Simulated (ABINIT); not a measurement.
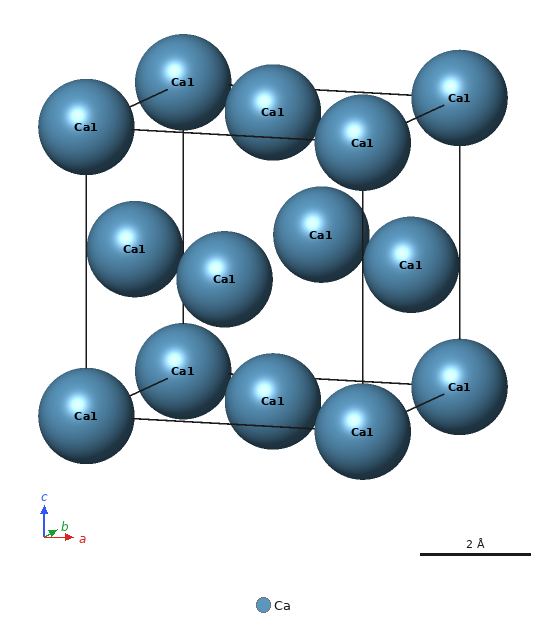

*The structure as given in the input (spheres-only view of the cell 4 times as large as that of the calculation, set on its symmetry axes, seen slightly off an axis; atoms are numbered from 1 in the order of the input). An atom can appear more than once, as a periodic image.*

# Positron calculation, with input and output: Ca (part 1 of 2)

The run: positron calculation of Ca (Fm-3m, 1 atom in the cell). Method and program: Kohn-Sham DFT of a periodic cell, LDA, JTH PAW LDA v2.0, no spin polarisation (ABINIT 10.8.3).

The structure derives from an entry of the Crystallography Open Database.

The program's output:
```
.Version 10.8.3 of ABINIT
 DATASET    1 : space group Fm -3 m (#225); Bravais cF (face-center cubic)
================================================================================
 Values of the parameters that define the memory need for DATASET  1.
     intxc =       0    ionmov =       0      iscf =      17    lmnmax =      18
     lnmax =       6     mgfft =      30  mpssoang =       3    mqgrid =    3001
     natom =       1  nloc_mem =       2    nspden =       1   nspinor =       1
    nsppol =       1      nsym =      48    n1xccc =       1    ntypat =       1
    occopt =       7   xclevel =       1
       mpw =        1020          nfft =       27000          nkpt =          16
 PAW method is used; the additional fine FFT grid is defined by:
   mgfftf=        40    nfftf =     64000
================================================================================
================================================================================

 DATASET    2 : space group Fm -3 m (#225); Bravais cF (face-center cubic)
================================================================================
 Values of the parameters that define the memory need for DATASET  2.
     intxc =       0    ionmov =       0      iscf =      17    lmnmax =      18
     lnmax =       6     mgfft =      30  mpssoang =       3    mqgrid =    3001
     natom =       1  nloc_mem =       2    nspden =       1   nspinor =       1
    nsppol =       1      nsym =      48    n1xccc =       1    ntypat =       1
    occopt =       2   xclevel =       1
       mpw =         483          nfft =       27000          nkpt =           1
 PAW method is used; the additional fine FFT grid is defined by:
   mgfftf=        40    nfftf =     64000
================================================================================
================================================================================

--------------------------------------------------------------------------------
------------- Echo of variables that govern the present computation ------------
--------------------------------------------------------------------------------
 -outvars: echo values of preprocessed input variables --------
            acell      7.1264827721E+00  7.1264827721E+00  7.1264827721E+00 Bohr
              amu      4.00780000E+01
          chkprim           0
      chksymtnons           0
             ecut      1.90000000E+01 Hartree
           ecutsm      5.00000000E-01 Hartree
           getden1          0
           getden2          1
              ixc           7
           jdtset        1    2
           kptopt1          1
           kptopt2          0
         kptrlatt        6    0    0      0    6    0      0    0    6
          kptrlen1     4.27588966E+01
          kptrlen2     3.00000000E+01
            natom           1
            nband1          9
            nband2          1
           ndtset           2
            ngfft          30      30      30
          ngfftdg          40      40      40
             nkpt1         16
             nkpt2          1
            nline1          4
            nline2         10
           nnsclo1          0
           nnsclo2          2
            nstep          80
             nsym          48
           ntypat           1
           occopt1          7
           occopt2          2
        optforces1          2
        optforces2          0
        optstress1          1
        optstress2          0
        pawecutdg      3.80000000E+01 Hartree
         positron1          0
         positron2          1
           prtden1          1
           prtden2          0
        prtebands           0
           prteig           0
            prtwf           0
            rprim      0.0000000000E+00  7.0710678120E-01  7.0710678120E-01
                       7.0710678120E-01  0.0000000000E+00  7.0710678120E-01
                       7.0710678120E-01  7.0710678120E-01  0.0000000000E+00
           shiftk1     0.00000000E+00  0.00000000E+00  0.00000000E+00
           shiftk2     5.00000000E-01  5.00000000E-01  5.00000000E-01
          spgroup         225
           toldfe1     0.00000000E+00 Hartree
           toldfe2     1.00000000E-07 Hartree
           tolsym      1.00000000E-06
           tolvrs1     1.00000000E-10
           tolvrs2     0.00000000E+00
           tsmear1     7.34986000E-03 Hartree
           tsmear2     1.00000000E-02 Hartree
            typat      1
           useylm           1
            znucl       20.00000

================================================================================

 chkinp: Checking input parameters for consistency, jdtset=   1.

 chkinp: Checking input parameters for consistency, jdtset=   2.

================================================================================
== DATASET  1 ==================================================================

--- !DatasetInfo
iteration_state: {dtset: 1, }
dimensions: {natom: 1, nkpt: 16, mband: 9, nsppol: 1, nspinor: 1, nspden: 1, mpw: 1020, }
cutoff_energies: {ecut:  19.0, pawecutdg:  38.0, }
electrons: {nelect:   1.00000000E+01, charge:   0.00000000E+00, occopt:   7.00000000E+00, tsmear:   7.34986000E-03, }
meta: {optdriver: 0, ionmov: 0, optcell: 0, iscf: 17, paral_kgb: 0, }
...

 Exchange-correlation functional for the present dataset will be:
  LDA: Perdew-Wang 92 LSD fit to Ceperley-Alder data - ixc=7
  J.P.Perdew and Y.Wang, PRB 45, 13244 (1992)

 Real(R)+Recip(G) space primitive vectors, cartesian coordinates (Bohr,Bohr^-1):
 R(1)=  0.0000000  5.0391843  5.0391843  G(1)= -0.0992224  0.0992224  0.0992224
 R(2)=  5.0391843  0.0000000  5.0391843  G(2)=  0.0992224 -0.0992224  0.0992224
 R(3)=  5.0391843  5.0391843  0.0000000  G(3)=  0.0992224  0.0992224 -0.0992224
 Unit cell volume ucvol=  2.5592383E+02 bohr^3
 Angles (23,13,12)=  6.00000000E+01  6.00000000E+01  6.00000000E+01 degrees

 Coarse grid specifications (used for wave-functions):

 getcut: wavevector=  0.0000  0.0000  0.0000  ngfft=  30  30  30
         ecut(hartree)=     19.000   => boxcut(ratio)=   2.14776

 Fine grid specifications (used for densities):

 getcut: wavevector=  0.0000  0.0000  0.0000  ngfft=  40  40  40
         ecut(hartree)=     38.000   => boxcut(ratio)=   2.02268

--- Pseudopotential description ------------------------------------------------
- pspini: atom type   1  psp file is ./Ca.LDA_PW-JTH.xml
 Pseudopotential format is: paw10
 basis_size (lnmax)=  6 (lmn_size= 18), orbitals=   0   0   1   1   2   2
 Spheres core radius: rc_sph= 1.91415326
 Shapefunction is SIN type: shapef(r)=[sin(pi*r/rshp)/(pi*r/rshp)]**2
 Radius for shape functions =  1.70813664
 Compensation charge density is not taken into account in XC energy/potential

   1.63659581E+02                                ecore*ucvol(ha*bohr**3)
--------------------------------------------------------------------------------

================================================================================

--- !BeginCycle
iteration_state: {dtset: 1, }
solver: {iscf: 17, nstep: 80, nline: 4, wfoptalg: 10, }
tolerances: {tolvrs: 1.00E-10, }
...

     iter   Etot(hartree)      deltaE(h)  residm     nres2
 ETOT  1  -37.066167725702    -3.707E+01 8.178E-02 1.021E-01
 ETOT  2  -37.088622334936    -2.245E-02 5.289E-03 5.438E-02
 ETOT  3  -37.088447263330     1.751E-04 9.966E-04 1.067E-02
 ETOT  4  -37.088446964568     2.988E-07 1.275E-03 3.643E-03
 ETOT  5  -37.088432045698     1.492E-05 2.182E-03 6.922E-05
 ETOT  6  -37.088431982605     6.309E-08 1.421E-03 2.759E-06
 ETOT  7  -37.088431998081    -1.548E-08 2.097E-03 2.681E-06
 ETOT  8  -37.088431985205     1.288E-08 5.658E-04 8.241E-09
 ETOT  9  -37.088431985450    -2.456E-10 6.848E-04 1.809E-08
 ETOT 10  -37.088431985374     7.612E-11 1.371E-04 4.052E-10
 ETOT 11  -37.088431985374     6.395E-13 1.512E-04 1.249E-11

 At SCF step   11       nres2   =  1.25E-11 < tolvrs=  1.00E-10 =>converged.

 Cartesian components of stress tensor (hartree/bohr^3)
  sigma(1 1)= -2.16537681E-06  sigma(3 2)=  0.00000000E+00
  sigma(2 2)= -2.16537681E-06  sigma(3 1)=  0.00000000E+00
  sigma(3 3)= -2.16537681E-06  sigma(2 1)=  0.00000000E+00

--- !ResultsGS
iteration_state: {dtset: 1, }
comment   : Summary of ground state results
lattice_vectors:
- [  0.0000000,   5.0391843,   5.0391843, ]
- [  5.0391843,   0.0000000,   5.0391843, ]
- [  5.0391843,   5.0391843,   0.0000000, ]
lattice_lengths: [   7.12648,    7.12648,    7.12648, ]
lattice_angles: [ 60.000,  60.000,  60.000, ] # degrees, (23, 13, 12)
lattice_volume:   2.5592383E+02
convergence: {deltae:  6.395E-13, res2:  1.249E-11, residm:  1.512E-04, diffor: null, }
etotal    :  -3.70884320E+01
entropy   :   0.00000000E+00
fermie    :   1.40656077E-01
cartesian_stress_tensor: # hartree/bohr^3
- [ -2.16537681E-06,   0.00000000E+00,   0.00000000E+00, ]
- [  0.00000000E+00,  -2.16537681E-06,   0.00000000E+00, ]
- [  0.00000000E+00,   0.00000000E+00,  -2.16537681E-06, ]
pressure_GPa:   6.3708E-02
xred      :
- [  0.0000E+00,   0.0000E+00,   0.0000E+00, Ca]
cartesian_forces: # hartree/bohr
- [ -0.00000000E+00,  -0.00000000E+00,  -0.00000000E+00, ]
force_length_stats: {min:   0.00000000E+00, max:   0.00000000E+00, mean:   0.00000000E+00, }
...

 Integrated electronic density in atomic spheres:
 ------------------------------------------------
 Atom  Sphere_radius  Integrated_density
    1        1.91415          7.39760154

================================================================================

 ----iterations are completed or convergence reached----

 Mean square residual over all n,k,spin=   15.710E-07; max=  15.120E-05
 reduced coordinates (array xred) for    1 atoms
       0.000000000000      0.000000000000      0.000000000000
 rms dE/dt=  0.0000E+00; max dE/dt=  0.0000E+00; dE/dt below (all hartree)
    1       0.000000000000      0.000000000000      0.000000000000

 cartesian coordinates (angstrom) at end:
    1      0.00000000000000     0.00000000000000     0.00000000000000

 cartesian forces (hartree/bohr) at end:
    1     -0.00000000000000    -0.00000000000000    -0.00000000000000
 frms,max,avg= 0.0000000E+00 0.0000000E+00   0.000E+00  0.000E+00  0.000E+00 h/b

 cartesian forces (eV/Angstrom) at end:
    1     -0.00000000000000    -0.00000000000000    -0.00000000000000
 frms,max,avg= 0.0000000E+00 0.0000000E+00   0.000E+00  0.000E+00  0.000E+00 e/A
 length scales=  7.126482772100  7.126482772100  7.126482772100 bohr
              =  3.771172274330  3.771172274330  3.771172274330 angstroms
 Fermi (or HOMO) energy (hartree) =   0.14066   Average Vxc (hartree)=  -0.30381
 Eigenvalues (hartree) for nkpt=  16  k points:
 kpt#   1, nband=  9, wtk=  0.00463, kpt=  0.0000  0.0000  0.0000 (reduced coord)
  -1.38211   -0.68877   -0.68877   -0.68877   -0.01523    0.22624    0.22624    0.22624
   0.27075
      occupation numbers for kpt#   1
   2.00000    2.00000    2.00000    2.00000    2.00000    0.00000    0.00000    0.00000
   0.00000
 prteigrs : prtvol=0 or 1, do not print more k-points.
```

Command: `abinit run.abi > log 2>&1`.
